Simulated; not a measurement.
Geometry relaxation of SnO₂ (part 1 of 2)

- system: SnO₂ (6 atoms in the cell)
- method: DFT r2SCAN, scalar-relativistic, plane waves, PAW, no spin polarisation

The structure was made by swapping elements on the sites of another compound; it need not be a known phase. It belongs to a series of runs on one base structure; here: Ti -> Sn on all its sites, cell and atoms relaxed. Figures and captions count atoms from 1; the log counts them from 0 in places.

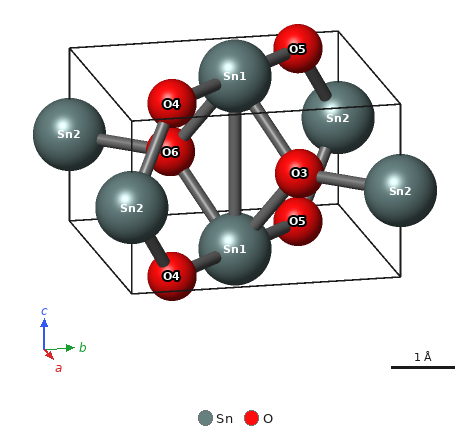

Fig. 1: The input geometry (ball-and-stick view of the cell of the calculation, seen slightly off an axis; atoms are numbered from 1 in the order of the input). Near neighbours in the crystal (not all of them lie inside the picture): Sn has 6 O at 1.87 to 1.89 Å and 2 Sn at 2.86 Å; O has 3 Sn at 1.87 to 1.89 Å.

**Input file**
```yaml
crystal:
  lattice:
    - [4.3856523664, 0.0, 0.0]
    - [0.0, 4.3856523664, 0.0]
    - [0.0, 0.0, 2.8553556727]
  atoms:
    - { symbol: Sn, position: [0.5, 0.5, 0.0] }
    - { symbol: Sn, position: [0.0, 0.0, 0.5] }
    - { symbol: O, position: [0.6948338994, 0.6948338994, 0.5] }
    - { symbol: O, position: [0.8051661006, 0.1948338994, 0.0] }
    - { symbol: O, position: [0.1948338994, 0.8051661006, 0.0] }
    - { symbol: O, position: [0.3051661006, 0.3051661006, 0.5] }
basis:
  ecutwfc: 500
kpoints:
  mp_grid: { grid: [4, 4, 8] }
hamiltonian:
  xc: r2scan
scf:
  occupations: { method: gaussian, width: 0.1 }
output:
  forces: true
  stress: true
  eigenvalues: true
relax:
  adjacent_minimum: "off"
  f_tol: 0.05
  max_steps: 60
  cell: { stress_tol: 0.5 }
```

Run on 1 thread of Intel Xeon @ 2.50GHz (Skylake/Cascade Lake), 189 GiB of memory available, shared host.

Command:
```bash
dft run input.yaml --threads 1 --pin off --max-ram 2560MiB --backend cpu --events-out ev --progress --plain --runs-dir out
```

**Log**
```
Engine: dft, x86_64-unknown-linux-gnu
Pseudopotentials: kind: paw
Pseudopotential: Sn, paw, valence charge 14, recommended cutoff 500 eV (meta_gga), Sn.paw
Pseudopotential: O, paw, valence charge 6, recommended cutoff 500 eV (meta_gga), O.paw
Functional definition: r2SCAN
  parameter k0 = 0.174
  parameter k1 = 0.065
  parameter a1 = 4.9479
  exchange = r2scan_x(k0 = k0, k1 = k1, a1 = a1)
  correlation = r2scan_c
Crystal: 6 atoms, lattice volume = 54.920 Å³
Basis set: ecut = 500 eV, 1411 PW (Γ), exchange–correlation on 128×128×96 points (64 copies of the dense FFT grid, shifted against one another)
Bands: 32, of which v1, the nominal top of the filled ones, is band 26 counted from 1 (25 counted from 0)
Symmetry: 16 space group operations
Space group: P42/mnm (ITA 136), of the structure as read, at distance tolerance 3.8e-5 Å
k-points: 30 of 128
Non-local potential: Sn, projectors of the file, l = 0: 2, l = 1: 2, l = 2: 2, l = 3: 2
Non-local potential: O, projectors of the file, l = 0: 2, l = 1: 2, l = 2: 1
PAW form: soft (Blöchl's): semilocal exchange-correlation on the pseudo side does not see the compensation charge
PAW frozen core: Sn, regenerated for the run's functional (the file was generated under x = pbe(κ = 0.804, μ = 0.2195149727645171), c = pbe(β = 0.06672455060314922))
PAW frozen core: O, regenerated for the run's functional (the file was generated under x = pbe(κ = 0.804, μ = 0.2195149727645171), c = pbe(β = 0.06672455060314922))
PAW one-centre angular grid: Sn, 590 points (default); XC on 249 of its mesh's 2787 points in the sphere
PAW one-centre angular grid: O, 302 points (default); XC on 160 Gauss nodes
Initial density: superposition of atomic densities (neutral atoms: chi_scale 0, normalization atom), corrected by the library's trained network
Initial wavefunctions: pseudopotential atomic-orbital guess
Functional: x = r2scan, c = r2scan; τ floored in thin density (d = 2e-4 eV/Å³)
SCF iter   1: F=—  HF=-14347.135246 eV  |F-HF|=—  |Δ(HF+E_count)|=         —  Δρ=1.09e-2  dr2=3.36e-2  dr2_τ=6.27e-1  ethr=1.77e-3  ⟨swp⟩=6.0  Hψ=4391  notcnv=0  defer=3
preconditioner: auto → Resta (q_TF=auto, 2.704 Å⁻¹)  ε∞=3.3  [insulator: Δε(μ)=5.605 eV  Ē_g=23.897 eV  σ=0.100 eV  W_gap=1.00  n_scr=18 (ndim 8)  ℏωp=36.1 eV  f_vac=0.000  D(μ)=0.00/eV (n_scr^D=0)  ε∞_Penn≈3.3]
SCF iter   2: F=—  HF=-14347.349263 eV  |F-HF|=—  |Δ(HF+E_count)|=   2.14e-1  Δρ=7.34e-3  dr2=1.50e-2  dr2_τ=7.86e-4  ethr=6.46e-5  ⟨swp⟩=2.0  Hψ=2107  notcnv=0  defer=53
SCF iter   3: F=—  HF=-14347.350799 eV  |F-HF|=—  |Δ(HF+E_count)|=   1.54e-3  Δρ=2.89e-3  dr2=3.11e-3  dr2_τ=3.93e-4  ethr=2.89e-5  ⟨swp⟩=2.0  Hψ=1382  notcnv=0  defer=53
SCF iter   4: F=—  HF=-14347.349802 eV  |F-HF|=—  |Δ(HF+E_count)|=   9.98e-4  Δρ=3.81e-4  dr2=3.54e-5  dr2_τ=1.48e-5  ethr=5.98e-6  ⟨swp⟩=2.2  Hψ=1456  notcnv=0  defer=53
SCF iter   5: F=—  HF=-14347.349815 eV  |F-HF|=—  |Δ(HF+E_count)|=   1.28e-5  Δρ=9.70e-5  dr2=2.12e-6  dr2_τ=3.57e-7  ethr=6.81e-8  ⟨swp⟩=2.7  Hψ=1772  notcnv=0  defer=53
SCF iter   6: F=—  HF=-14347.349817 eV  |F-HF|=—  |Δ(HF+E_count)|=   2.59e-6  Δρ=3.61e-5  dr2=5.32e-7  dr2_τ=3.79e-8  ethr=4.08e-9  ⟨swp⟩=2.6  Hψ=1773  notcnv=0  defer=53
SCF iter   7: F=-14347.349817 eV  HF=-14347.349817 eV  |F-HF|=4.63e-8  |Δ(HF+E_count)|=   1.09e-7  Δρ=1.34e-5  dr2=7.42e-8  dr2_τ=5.75e-9  ethr=1.92e-10  ⟨swp⟩=9.4  Hψ=5338  notcnv=0
SCF 1 converged in 7 iterations: F = -14347.349817 eV  dr2 = 7.42e-8
  greatest PAW one-centre occupation: 0.998 electrons in one spin orbital (limit 2), on the Sn atom at site 1 (counted from 0), in its partial waves of l = 2
relax step   1: F+E_penalty+E_count = -14347.34981701 eV  Δ(F+E_penalty+E_count) = +0.000e0 eV  max|allowed force component| = 1.406e0 eV/Å  Δτ_max = 0.0000 Å  P = +116.356 GPa  Ω = 54.920 Å³  (7 SCF iters, dr2 threshold 1.00e-7 eV, accepted)
Crystal: 6 atoms, lattice volume = 61.885 Å³
Basis set: ecut = 500 eV, 1575 PW (Γ), exchange–correlation on 128×128×96 points (64 copies of the dense FFT grid, shifted against one another)
Initial density: handed on by an earlier stage of this run
Initial wavefunctions: those handed on with the density
iter 1 solved again at ethr=9.19e-4 eV; its pass at ethr=3.10e-3 eV (dr2=4.78e-1 eV) is discarded
SCF iter   1: F=—  HF=-14350.604669 eV  |F-HF|=—  |Δ(HF+E_count)|=         —  Δρ=3.05e-2  dr2=4.77e-1  dr2_τ=6.73e-1  ethr=9.19e-4  ⟨swp⟩=1.1  Hψ=5595  notcnv=0
preconditioner: auto → Resta (q_TF=auto, 2.650 Å⁻¹)  ε∞=3.4  [insulator: Δε(μ)=3.701 eV  Ē_g=22.201 eV  σ=0.100 eV  W_gap=1.00  n_scr=18 (ndim 8)  ℏωp=34.0 eV  f_vac=0.040  D(μ)=0.00/eV (n_scr^D=0)  ε∞_Penn≈3.4]
SCF iter   2: F=—  HF=-14350.954453 eV  |F-HF|=—  |Δ(HF+E_count)|=   3.50e-1  Δρ=1.08e-2  dr2=6.96e-2  dr2_τ=5.70e-3  ethr=9.17e-4  ⟨swp⟩=3.0  Hψ=1720  notcnv=0  defer=4
SCF iter   3: F=—  HF=-14350.945791 eV  |F-HF|=—  |Δ(HF+E_count)|=   8.66e-3  Δρ=3.55e-3  dr2=5.32e-3  dr2_τ=4.14e-4  ethr=1.34e-4  ⟨swp⟩=2.8  Hψ=1881  notcnv=0  defer=6
SCF iter   4: F=—  HF=-14350.945625 eV  |F-HF|=—  |Δ(HF+E_count)|=   1.67e-4  Δρ=1.36e-3  dr2=9.16e-4  dr2_τ=8.23e-5  ethr=1.02e-5  ⟨swp⟩=2.0  Hψ=1348  notcnv=0  defer=6
SCF iter   5: F=—  HF=-14350.945410 eV  |F-HF|=—  |Δ(HF+E_count)|=   2.15e-4  Δρ=4.53e-4  dr2=9.01e-5  dr2_τ=9.75e-6  ethr=1.76e-6  ⟨swp⟩=2.1  Hψ=1431  notcnv=0  defer=6
SCF iter   6: F=—  HF=-14350.945386 eV  |F-HF|=—  |Δ(HF+E_count)|=   2.36e-5  Δρ=1.41e-4  dr2=8.85e-6  dr2_τ=3.97e-7  ethr=1.73e-7  ⟨swp⟩=2.0  Hψ=1290  notcnv=0  defer=6
SCF iter   7: F=-14350.945385 eV  HF=-14350.945386 eV  |F-HF|=1.08e-7  |Δ(HF+E_count)|=   8.83e-7  Δρ=2.25e-5  dr2=2.36e-7  dr2_τ=1.09e-8  ethr=1.15e-9  ⟨swp⟩=6.2  Hψ=4729  notcnv=0
SCF 2 converged in 7 iterations: F = -14350.945385 eV  dr2 = 2.36e-7
  greatest PAW one-centre occupation: 0.997 electrons in one spin orbital (limit 2), on the Sn atom at site 1 (counted from 0), in its partial waves of l = 2
relax step   2: F+E_penalty+E_count = -14350.94538543 eV  Δ(F+E_penalty+E_count) = -3.596e0 eV  max|allowed force component| = 3.952e-1 eV/Å  Δτ_max = 0.0060 Å  P = +50.265 GPa  Ω = 61.885 Å³  energy of the carried Pulay correction = -7.575e-3 eV  (7 SCF iters, dr2 threshold 6.00e-7 eV, accepted)
Crystal: 6 atoms, lattice volume = 68.445 Å³
Basis set: ecut = 500 eV, 1747 PW (Γ), exchange–correlation on 128×128×96 points (64 copies of the dense FFT grid, shifted against one another)
iter 1 solved again at ethr=4.83e-4 eV; its pass at ethr=3.10e-3 eV (dr2=2.51e-1 eV) is discarded
SCF iter   1: F=—  HF=-14351.953869 eV  |F-HF|=—  |Δ(HF+E_count)|=         —  Δρ=2.08e-2  dr2=2.51e-1  dr2_τ=4.13e-1  ethr=4.83e-4  ⟨swp⟩=1.1  Hψ=5478  notcnv=0
preconditioner: auto → Resta (q_TF=auto, 2.606 Å⁻¹)  ε∞=3.3  [insulator: Δε(μ)=2.390 eV  Ē_g=21.165 eV  σ=0.100 eV  W_gap=1.00  n_scr=18 (ndim 8)  ℏωp=32.4 eV  f_vac=0.045  D(μ)=0.00/eV (n_scr^D=0)  ε∞_Penn≈3.3]
SCF iter   2: F=—  HF=-14352.240557 eV  |F-HF|=—  |Δ(HF+E_count)|=   2.87e-1  Δρ=7.53e-3  dr2=3.78e-2  dr2_τ=2.94e-3  ethr=4.82e-4  ⟨swp⟩=2.3  Hψ=1573  notcnv=0
SCF iter   3: F=—  HF=-14352.236455 eV  |F-HF|=—  |Δ(HF+E_count)|=   4.10e-3  Δρ=2.52e-3  dr2=3.06e-3  dr2_τ=2.30e-4  ethr=7.28e-5  ⟨swp⟩=3.0  Hψ=1911  notcnv=0
SCF iter   4: F=—  HF=-14352.236487 eV  |F-HF|=—  |Δ(HF+E_count)|=   3.21e-5  Δρ=9.92e-4  dr2=5.86e-4  dr2_τ=4.55e-5  ethr=5.89e-6  ⟨swp⟩=2.0  Hψ=1327  notcnv=0
SCF iter   5: F=—  HF=-14352.236362 eV  |F-HF|=—  |Δ(HF+E_count)|=   1.24e-4  Δρ=3.86e-4  dr2=7.62e-5  dr2_τ=7.76e-6  ethr=1.13e-6  ⟨swp⟩=2.0  Hψ=1416  notcnv=0
SCF iter   6: F=—  HF=-14352.236344 eV  |F-HF|=—  |Δ(HF+E_count)|=   1.81e-5  Δρ=1.35e-4  dr2=9.54e-6  dr2_τ=4.25e-7  ethr=1.47e-7  ⟨swp⟩=2.2  Hψ=1289  notcnv=0
SCF iter   7: F=-14352.236343 eV  HF=-14352.236343 eV  |F-HF|=4.10e-8  |Δ(HF+E_count)|=   1.33e-6  Δρ=1.45e-5  dr2=1.21e-7  dr2_τ=3.40e-9  ethr=1.15e-9  ⟨swp⟩=4.7  Hψ=4211  notcnv=0
SCF 3 converged in 7 iterations: F = -14352.236343 eV  dr2 = 1.21e-7
  greatest PAW one-centre occupation: 0.996 electrons in one spin orbital (limit 2), on the Sn atom at site 0 (counted from 0), in its partial waves of l = 2
relax step   3: F+E_penalty+E_count = -14352.23634272 eV  Δ(F+E_penalty+E_count) = -1.291e0 eV  max|allowed force component| = 1.304e-1 eV/Å  Δτ_max = 0.0089 Å  P = +14.088 GPa  Ω = 68.445 Å³  energy of the carried Pulay correction = -1.393e-2 eV  (7 SCF iters, dr2 threshold 6.00e-7 eV, accepted)
Crystal: 6 atoms, lattice volume = 72.994 Å³
Basis set: ecut = 500 eV, 1883 PW (Γ), exchange–correlation on 128×128×96 points (64 copies of the dense FFT grid, shifted against one another)
iter 1 solved again at ethr=1.63e-4 eV; its pass at ethr=3.10e-3 eV (dr2=8.49e-2 eV) is discarded
SCF iter   1: F=—  HF=-14352.273264 eV  |F-HF|=—  |Δ(HF+E_count)|=         —  Δρ=1.13e-2  dr2=8.11e-2  dr2_τ=1.45e-1  ethr=1.63e-4  ⟨swp⟩=1.1  Hψ=4881  notcnv=0
preconditioner: auto → Resta (q_TF=auto, 2.578 Å⁻¹)  ε∞=3.3  [insulator: Δε(μ)=1.639 eV  Ē_g=20.592 eV  σ=0.100 eV  W_gap=1.00  n_scr=18 (ndim 8)  ℏωp=31.3 eV  f_vac=0.044  D(μ)=0.00/eV (n_scr^D=0)  ε∞_Penn≈3.3]
SCF iter   2: F=—  HF=-14352.390452 eV  |F-HF|=—  |Δ(HF+E_count)|=   1.17e-1  Δρ=4.31e-3  dr2=1.33e-2  dr2_τ=8.84e-4  ethr=1.56e-4  ⟨swp⟩=2.0  Hψ=1604  notcnv=0
SCF iter   3: F=—  HF=-14352.389007 eV  |F-HF|=—  |Δ(HF+E_count)|=   1.44e-3  Δρ=1.45e-3  dr2=1.10e-3  dr2_τ=8.16e-5  ethr=2.55e-5  ⟨swp⟩=3.0  Hψ=1740  notcnv=0
SCF iter   4: F=—  HF=-14352.389040 eV  |F-HF|=—  |Δ(HF+E_count)|=   3.27e-5  Δρ=7.23e-4  dr2=3.44e-4  dr2_τ=2.79e-5  ethr=2.11e-6  ⟨swp⟩=2.2  Hψ=1513  notcnv=0
SCF iter   5: F=—  HF=-14352.388951 eV  |F-HF|=—  |Δ(HF+E_count)|=   8.82e-5  Δρ=1.44e-4  dr2=1.19e-5  dr2_τ=1.56e-6  ethr=6.61e-7  ⟨swp⟩=2.0  Hψ=1391  notcnv=0
SCF iter   6: F=—  HF=-14352.388951 eV  |F-HF|=—  |Δ(HF+E_count)|=   7.32e-7  Δρ=6.06e-5  dr2=2.07e-6  dr2_τ=1.22e-7  ethr=2.30e-8  ⟨swp⟩=2.7  Hψ=1703  notcnv=0
SCF iter   7: F=-14352.388951 eV  HF=-14352.388951 eV  |F-HF|=2.62e-10  |Δ(HF+E_count)|=   7.98e-8  Δρ=5.42e-6  dr2=1.84e-8  dr2_τ=8.59e-10  ethr=1.15e-9  ⟨swp⟩=6.7  Hψ=4022  notcnv=0
the search or the solves at the SCF's close seem to have found levels that the self-consistency loop had missed (the run counts 1). By its estimate they hold under 1e-12 electrons; where the run keeps them, the occupations were computed again with them
SCF 4 converged in 7 iterations: F = -14352.388951 eV  dr2 = 1.84e-8
  greatest PAW one-centre occupation: 0.996 electrons in one spin orbital (limit 2), on the Sn atom at site 1 (counted from 0), in its partial waves of l = 2
relax step   4: F+E_penalty+E_count = -14352.38895068 eV  Δ(F+E_penalty+E_count) = -1.526e-1 eV  max|allowed force component| = 2.771e-2 eV/Å  Δτ_max = 0.0017 Å  P = -2.244 GPa  Ω = 72.994 Å³  energy of the carried Pulay correction = -1.797e-2 eV  (7 SCF iters, dr2 threshold 6.00e-7 eV, accepted)
Crystal: 6 atoms, lattice volume = 72.286 Å³
Basis set: ecut = 500 eV, 1835 PW (Γ), exchange–correlation on 128×128×96 points (64 copies of the dense FFT grid, shifted against one another)
iter 1 solved again at ethr=3.35e-6 eV; its pass at ethr=3.10e-3 eV (dr2=1.74e-3 eV) is discarded
SCF iter   1: F=—  HF=-14352.393364 eV  |F-HF|=—  |Δ(HF+E_count)|=         —  Δρ=1.75e-3  dr2=1.83e-3  dr2_τ=3.48e-3  ethr=3.35e-6  ⟨swp⟩=1.5  Hψ=4705  notcnv=0
preconditioner: auto → Resta (q_TF=auto, 2.583 Å⁻¹)  ε∞=3.3  [insulator: Δε(μ)=1.802 eV  Ē_g=20.835 eV  σ=0.100 eV  W_gap=1.00  n_scr=18 (ndim 8)  ℏωp=31.5 eV  f_vac=0.027  D(μ)=0.00/eV (n_scr^D=0)  ε∞_Penn≈3.3]
SCF iter   2: F=—  HF=-14352.395927 eV  |F-HF|=—  |Δ(HF+E_count)|=   2.56e-3  Δρ=6.71e-4  dr2=2.90e-4  dr2_τ=2.13e-5  ethr=3.35e-6  ⟨swp⟩=2.0  Hψ=1438  notcnv=0
SCF iter   3: F=—  HF=-14352.395910 eV  |F-HF|=—  |Δ(HF+E_count)|=   1.73e-5  Δρ=2.21e-4  dr2=2.46e-5  dr2_τ=1.95e-6  ethr=5.57e-7  ⟨swp⟩=2.9  Hψ=1697  notcnv=0
SCF iter   4: F=—  HF=-14352.395911 eV  |F-HF|=—  |Δ(HF+E_count)|=   1.34e-6  Δρ=8.64e-5  dr2=5.22e-6  dr2_τ=4.22e-7  ethr=4.74e-8  ⟨swp⟩=3.0  Hψ=1831  notcnv=0
SCF iter   5: F=-14352.395910 eV  HF=-14352.395910 eV  |F-HF|=8.12e-8  |Δ(HF+E_count)|=   1.24e-6  Δρ=2.02e-5  dr2=2.28e-7  dr2_τ=2.74e-8  ethr=1.15e-9  ⟨swp⟩=4.6  Hψ=4069  notcnv=0
SCF 5 converged in 5 iterations: F = -14352.395910 eV  dr2 = 2.28e-7
relax step   5: F+E_penalty+E_count = -14352.39590983 eV  Δ(F+E_penalty+E_count) = -6.959e-3 eV  max|allowed force component| = 5.473e-3 eV/Å  Δτ_max = 0.0006 Å  P = +0.075 GPa  Ω = 72.286 Å³  energy of the carried Pulay correction = -1.736e-2 eV  (5 SCF iters, dr2 threshold 6.00e-7 eV, accepted)
Basis set: ecut = 500 eV, 1835 PW (Γ), exchange–correlation on 144×144×96 points (64 copies of the dense FFT grid, shifted against one another)
Initial wavefunctions: pseudopotential atomic-orbital guess (no wavefunctions were taken with the density)
iter 1 solved again at ethr=9.57e-8 eV; its pass at ethr=3.10e-3 eV (dr2=4.98e-5 eV) is discarded
SCF iter   1: F=—  HF=-14352.424876 eV  |F-HF|=—  |Δ(HF+E_count)|=         —  Δρ=9.21e-4  dr2=3.69e-5  dr2_τ=1.28e-4  ethr=9.57e-8  ⟨swp⟩=3.2  Hψ=6635  notcnv=0
preconditioner: auto → Resta (q_TF=auto, 2.583 Å⁻¹)  ε∞=3.3  [insulator: Δε(μ)=1.801 eV  Ē_g=20.820 eV  σ=0.100 eV  W_gap=1.00  n_scr=18 (ndim 8)  ℏωp=31.5 eV  f_vac=0.030  D(μ)=0.00/eV (n_scr^D=0)  ε∞_Penn≈3.3]
SCF iter   2: F=—  HF=-14352.426638 eV  |F-HF|=—  |Δ(HF+E_count)|=   1.76e-3  Δρ=4.68e-4  dr2=1.20e-5  dr2_τ=9.48e-5  ethr=7.11e-8  ⟨swp⟩=2.0  Hψ=1435  notcnv=0
SCF iter   3: F=—  HF=-14352.427076 eV  |F-HF|=—  |Δ(HF+E_count)|=   4.37e-4  Δρ=9.11e-5  dr2=1.43e-6  dr2_τ=2.46e-6  ethr=2.31e-8  ⟨swp⟩=2.0  Hψ=1620  notcnv=0
SCF iter   4: F=—  HF=-14352.427082 eV  |F-HF|=—  |Δ(HF+E_count)|=   6.55e-6  Δρ=1.14e-5  dr2=4.48e-8  dr2_τ=2.17e-8  ethr=2.75e-9  ⟨swp⟩=2.0  Hψ=1440  notcnv=0
SCF iter   5: F=-14352.427082 eV  HF=-14352.427082 eV  |F-HF|=1.24e-9  |Δ(HF+E_count)|=   1.02e-7  Δρ=1.88e-6  dr2=1.46e-9  dr2_τ=2.86e-10  ethr=1.15e-11  ⟨swp⟩=5.6  Hψ=3913  notcnv=0
SCF 6 converged in 5 iterations: F = -14352.427082 eV  dr2 = 1.46e-9
relax step   6: F+E_penalty+E_count = -14352.42708234 eV  Δ(F+E_penalty+E_count) = -3.117e-2 eV  max|allowed force component| = 4.303e-3 eV/Å  Δτ_max = 0.0000 Å  P = +0.642 GPa  Ω = 72.286 Å³  stress off target by 6.57e-1 GPa  SCF on the basis re-selected at this cell (its energy is not comparable with the rows above)  (5 SCF iters)
basis re-selected at this cell: Δ(F+E_penalty+E_count) = -3.117e-2 eV, ΔP = +0.567 GPa vs the last step (what re-selecting the basis moved, of the pressure what is left beyond the Pulay correction that the steps carried, after the strain that the cell walked since its last selection, with what the two solves' SCF thresholds leave and, on support functions, any second-order correction that the steps lacked; it is no measure of the basis error at this ecutwfc). The dense FFT grid was sized anew with the basis: this SCF ran on 36×36×24 points, the steps before it on 32×32×24, so part of this shift can come from that change (see relax.cell in the input reference). This SCF's stress stands 6.57e-1 GPa from its target on what of the cell is left free (relax.cell.stress_tol is 5.00e-1 GPa) and its largest allowed force component is 4.30e-3 eV/Å (relax.f_tol is 5.00e-2 eV/Å): not within both, so this SCF does not close the relaxation
Crystal: 6 atoms, lattice volume = 72.514 Å³
Basis set: ecut = 500 eV, 1867 PW (Γ), exchange–correlation on 144×144×96 points (64 copies of the dense FFT grid, shifted against one another)
iter 1 solved again at ethr=2.76e-7 eV; its pass at ethr=3.10e-3 eV (dr2=1.44e-4 eV) is discarded
```

The r2SCAN cell relaxation behind this (6 atoms in its input) took 2.4 min of wall time on one thread of Intel Xeon at 2.5 GHz (Skylake/Cascade Lake). The machine was shared with other jobs. The program was a development build.
